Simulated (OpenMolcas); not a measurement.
# Ni³⁺ among point charges: CASSCF levels and susceptibility, part 2 of 2

Aim: the splitting of the states of Ni³⁺ in the field of 5 point charges, its lowest levels with spin-orbit coupling and its magnetic susceptibility.

OpenMolcas 26.06; ANO-RCC-VTZP, DKH2, active space 7 electrons in 5 orbitals (3d), orbitals: per spin and parity. Surroundings: 5 point charges of -2.5 e arranged as a square pyramid (C4v), 1.87 Å from the ion, with the axial distance 1.720 Å. Earlier steps stand in the parts before.

## 5. State interaction with spin-orbit coupling

a.inp

```
&RASSI
NrOfJobIphs=2 10 40
1 2 3 4 5 6 7 8 9 10
1 2 3 4 5 6 7 8 9 10 11 12 13 14 15 16 17 18 19 20 21 22 23 24 25 26 27
28 29 30 31 32 33 34 35 36 37 38 39 40
IphNames
JOB001
JOB002
EJob
SpinOrbit
DIPRint=1.0
SOCoupling=1000.0
Subsets=2
Property=9
'ANGMOM' 1 'ANGMOM' 2 'ANGMOM' 3 'MLTPL  1' 1 'MLTPL  1' 2 'MLTPL  1' 3
'AMFI' 1 'AMFI' 2 'AMFI' 3
SOProperty=3
'ANGMOM' 1 'ANGMOM' 2 'ANGMOM' 3
```

The run is started by

```console
$ OMP_NUM_THREADS=1 MOLCAS_MEM=1689 MOLCAS_PROJECT=a pymolcas a.inp > a.log
```

What it wrote:

```text
SPIN-FREE ENERGIES:
  (Shifted by EMIN (a.u.) =      -1527.8901569913)

 SF State       Relative EMIN(au)   Rel lowest level(eV)    D:o, cm**(-1)      L_eff

     1             0.0000000000        0.0000000000              0.0000         2.6
     2             0.0000000000        0.0000000000              0.0000         2.6
     3             0.0039499062        0.1074824233            866.9042         2.7
     4             0.0080999992        0.2204122063           1777.7443         2.8
     5             0.0225742521        0.6142766934           4954.4757         2.8
     6             0.0307554196        0.8368976024           6750.0344         2.9
     7             0.0307554196        0.8368976024           6750.0344         2.9
    11             0.0910684356        2.4780983751          19987.2113         4.0
    12             0.0921315362        2.5070268181          20220.5350         3.8
    13             0.0921315372        2.5070268435          20220.5352         3.8
     8             0.0964165540        2.6236280905          21160.9876         1.3
     9             0.0964165540        2.6236280905          21160.9876         1.3
    14             0.0972614424        2.6466186757          21346.4192         4.1
    15             0.0996830073        2.7125128125          21877.8913         4.7
    16             0.0996830078        2.7125128286          21877.8914         4.7
    17             0.1068568592        2.9077232681          23452.3698         4.0
    18             0.1107081572        3.0125224273          24297.6320         2.2
    19             0.1163071232        3.1648780526          25526.4630         3.9
    20             0.1165513337        3.1715233593          25580.0610         3.7
    21             0.1174079017        3.1948317625          25768.0560         3.9
    22             0.1174079017        3.1948317625          25768.0560         3.9
    23             0.1247927958        3.3957849675          27388.8529         2.0
    24             0.1247927980        3.3957850281          27388.8533         2.0
    25             0.1343409733        3.6556041133          29484.4356         4.6
    26             0.1374365981        3.7398403556          30163.8467         4.5
    27             0.1396751270        3.8007538309          30655.1470         4.5
    28             0.1396751305        3.8007539253          30655.1478         4.5
    29             0.1505099813        4.0955852338          33033.1227         4.1
    30             0.1505099878        4.0955854132          33033.1241         4.1
    31             0.1530814574        4.1655586657          33597.4964         3.2
    32             0.1546751415        4.2089250176          33947.2697         2.4
    33             0.1550962633        4.2203843270          34039.6952         2.6
    10             0.1593990650        4.3374695259          34984.0510         1.1
    34             0.1615439162        4.3958339004          35454.7915         4.0
    35             0.1651737159        4.4946057811          36251.4404         2.2
    36             0.1651737214        4.4946059302          36251.4416         2.2
    37             0.1716876442        4.6718588001          37681.0824         3.5
    38             0.1842198314        5.0128769866          40431.5796         4.0
    39             0.2216301646        6.0308640130          48642.1987         3.1
    40             0.2216301655        6.0308640365          48642.1989         3.1
Eigenvalues of complex Hamiltonian:
   -----------------------------------
  (Shifted by EMIN (a.u.) =      -1527.8901569913)

 SO State       Relative EMIN(au)   Rel lowest level(eV)    D:o, cm**(-1)     J-value

     1            -0.0030321560        0.0000000000              0.0000         3.7
     2            -0.0030321560        0.0000000000              0.0000         3.7
     3            -0.0028697130        0.0044203002             35.6521         4.0
     4            -0.0028697130        0.0044203002             35.6521         4.0
     5            -0.0022607081        0.0209921662            169.3132         3.1
     6            -0.0022607081        0.0209921662            169.3132         3.1
     7             0.0008165752        0.1047293108            844.6989         2.9
     8             0.0008165752        0.1047293108            844.6989         2.9
     9             0.0049766410        0.2179304695           1757.7278         2.6
    10             0.0049766410        0.2179304695           1757.7278         2.6
    11             0.0063760148        0.2560093689           2064.8548         2.3
    12             0.0063760148        0.2560093689           2064.8548         2.3
    13             0.0077058944        0.2921972374           2356.7297         1.9
    14             0.0077058944        0.2921972374           2356.7297         1.9
    15             0.0087803953        0.3214358973           2592.5554         2.2
    16             0.0087803953        0.3214358973           2592.5554         2.2
    17             0.0222314808        0.6874585799           5544.7274         2.8
    18             0.0222314808        0.6874585799           5544.7274         2.8
    19             0.0230243063        0.7090324593           5718.7325         2.4
    20             0.0230243063        0.7090324593           5718.7325         2.4
    21             0.0254039271        0.7737852399           6240.9989         1.5
    22             0.0254039271        0.7737852399           6240.9989         1.5
    23             0.0293257890        0.8805045391           7101.7480         1.7
    24             0.0293257890        0.8805045391           7101.7480         1.7
    25             0.0326830543        0.9718603835           7838.5826         1.7
    26             0.0326830543        0.9718603835           7838.5826         1.7
    27             0.0358624037        1.0583748881           8536.3692         1.3
    28             0.0358624037        1.0583748881           8536.3692         1.3
    29             0.0880389914        2.4781721670          19987.8065         2.7
    30             0.0880389914        2.4781721670          19987.8065         2.7
    31             0.0920283773        2.5867288880          20863.3755         2.7
    32             0.0920283773        2.5867288880          20863.3755         2.7
    33             0.0924680834        2.5986939017          20959.8798         2.4
    34             0.0924680834        2.5986939017          20959.8798         2.4
    35             0.0945852197        2.6563041150          21424.5376         1.4
    36             0.0945852197        2.6563041150          21424.5376         1.4
    37             0.0952812978        2.6752453653          21577.3090         1.9
    38             0.0952812978        2.6752453653          21577.3090         1.9
    39             0.0958575289        2.6909254127          21703.7771         1.8
    40             0.0958575289        2.6909254127          21703.7771         1.8
    41             0.0968927946        2.7190964256          21930.9917         1.8
Weights of the five most important spin-orbit-free states for each spin-orbit state.

 SO State  Total energy (au)           Spin-free states, spin, and weights
 -------------------------------------------------------------------------------------------------------
    1        -0.003032       2 1.5  0.4038    1 1.5  0.4038    3 1.5  0.1197    4 1.5  0.0702   19 0.5  0.0007
    2        -0.003032       2 1.5  0.4038    1 1.5  0.4038    3 1.5  0.1197    4 1.5  0.0702   19 0.5  0.0007
    3        -0.002870       1 1.5  0.3344    2 1.5  0.3344    3 1.5  0.3104    4 1.5  0.0177    5 1.5  0.0010
    4        -0.002870       1 1.5  0.3344    2 1.5  0.3344    3 1.5  0.3104    4 1.5  0.0177    5 1.5  0.0010
    5        -0.002261       2 1.5  0.4670    1 1.5  0.4670    3 1.5  0.0424    5 1.5  0.0115    4 1.5  0.0098
    6        -0.002261       2 1.5  0.4670    1 1.5  0.4670    3 1.5  0.0424    5 1.5  0.0115    4 1.5  0.0098
    7         0.000817       1 1.5  0.4707    2 1.5  0.4707    3 1.5  0.0327    4 1.5  0.0235    6 1.5  0.0005
    8         0.000817       1 1.5  0.4707    2 1.5  0.4707    3 1.5  0.0327    4 1.5  0.0235    6 1.5  0.0005
    9         0.004977       3 1.5  0.8138    2 1.5  0.0645    1 1.5  0.0645    4 1.5  0.0546    5 1.5  0.0009
   10         0.004977       3 1.5  0.8138    2 1.5  0.0645    1 1.5  0.0645    4 1.5  0.0546    5 1.5  0.0009
   11         0.006376       3 1.5  0.4435    4 1.5  0.3408    1 1.5  0.0978    2 1.5  0.0978    5 1.5  0.0134
   12         0.006376       3 1.5  0.4435    4 1.5  0.3408    1 1.5  0.0978    2 1.5  0.0978    5 1.5  0.0134
```

Time for these steps: 11 s (1 thread of Arm Neoverse V2, shared host).

States without spin-orbit coupling:

```
  state  degeneracy  E (cm-1)  free-ion L (%)
quartet           2         0          F (88)
quartet           1       867          F (94)
quartet           1      1778         F (100)
quartet           1      4954         F (100)
quartet           2      6750          F (98)
doublet           1     19987          G (68)
doublet           2     20221          G (84)
quartet           2     21161          P (86)
doublet           1     21346          G (77)
doublet           2     21878          H (82)
doublet           1     23452          G (67)
doublet           1     24298          P (73)
doublet           1     25526          G (73)
doublet           1     25580          G (92)
doublet           2     25768          G (82)
doublet           2     27389          P (43)
doublet           1     29484          H (79)
doublet           1     30164          H (75)
doublet           2     30655          H (86)
doublet           2     33033          H (68)
doublet           1     33597          D (40)
doublet           1     33947          D (77)
doublet           1     34040          D (62)
quartet           1     34984          P (94)
```

With spin-orbit coupling:

```
E (cm-1)  Degeneracy  2S+1                g
     0.0           2     4   1.56 4.39 4.39
    35.7           2     4   1.08 5.86 5.86
   169.3           2     4   3.96 3.96 5.21
   844.7           2     4   2.64 4.07 4.07
    1758           2     4   0.75 0.75 5.27
    2065           2     4   1.16 2.46 2.46
    2357           2     4   0.21 0.21 4.36
    2593           2     4   2.36 2.59 2.59
    5545           2     4   1.30 4.20 4.20
    5719           2     4   0.00 0.00 4.21
    6241           2     4  0.01 0.01 11.66
    7102           2     4   0.00 0.00 7.64
    7839           2     4   0.79 0.79 3.75
    8536           2     4   0.22 0.38 0.38
   19988           2     2   1.92 3.00 3.00
   20863           2     2   0.53 0.53 1.38
   20960           2     2   1.81 2.21 2.21
   21425           2     4   0.19 0.19 7.87
   21577           2     4   0.17 0.17 3.76
   21704           2     4   0.95 2.63 2.63
   21931           2     2   0.65 0.65 2.15
   21999           2     4   2.26 2.26 2.81
   22243           2     2   0.17 0.17 8.84
   23418           2     2   0.09 0.09 5.78
```

The table of states holds 24 of 37 computed; the rest, higher up, is left out. Principal g values are given for doublets only; a zero marks a field direction without first-order Zeeman splitting.

Powder χT (cm³ K/mol): 1.44 at 2 K, 1.68 at 5 K, 2.07 at 10 K, 2.73 at 20 K, 3.57 at 50 K, 3.95 at 100 K, 4.06 at 150 K, 4.11 at 200 K, 4.13 at 250 K, 4.14 at 300 K.

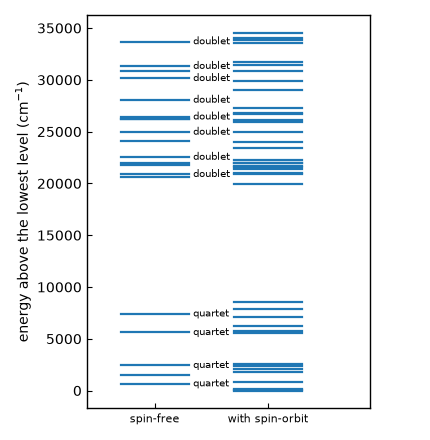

The states in the field without (left) and with (right) spin-orbit coupling.

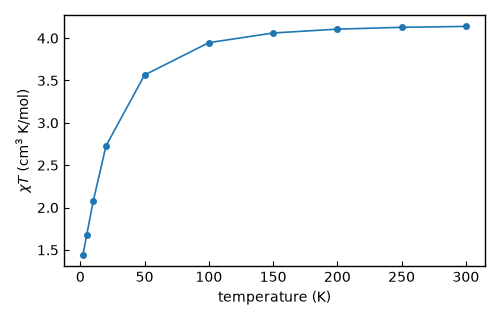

χT against temperature.

Orbitals of the lowest block (energies include the constant potential of the surroundings):

```csv
shell,space,energy (hartree),mean occupation,⟨r²⟩ (bohr²)
1s,inactive,-306.9340,2.000,0.00389
2s,inactive,-36.8123,2.000,0.0700
2p,inactive,-31.2736,6.000,0.0566
3s,inactive,-3.1096,2.000,0.620
3p,inactive,-1.3896,6.000,0.690
3d,RAS2,,7.000,3.27
```

## 6. What came out

What follows sums up all 2 parts.

| quantity | value |
| --- | --- |
| method | CASSCF |
| spin-free ground state | quartet, 2-fold in its orbital part |
| first state of the same spin within the active space | quartet at 867 cm⁻¹ |
| lowest level | 2-fold, g = 1.56, 4.39, 4.39 |
| next level | 35.7 cm⁻¹ |
| χT at 300 K | 4.14 cm³ K/mol |
| effective moment at 300 K | 5.75 μB |

The spin-free ground state (quartet) comes to 88 % from free-ion F terms and keeps the highest spin of the shell. χT at 300 K is 4.14, against 1.88 cm³ K/mol for the spin alone, so orbital moment adds to it. An active space of the d shell alone favours high spin; real ions in strong fields can be low spin. The field of point charges can differ much from that of real complexes. With metal d orbitals alone active, the gaps between spin states are rough; where two lie within a few thousand cm-1, their order is open. This is an electrostatic model: the charges have no orbitals.
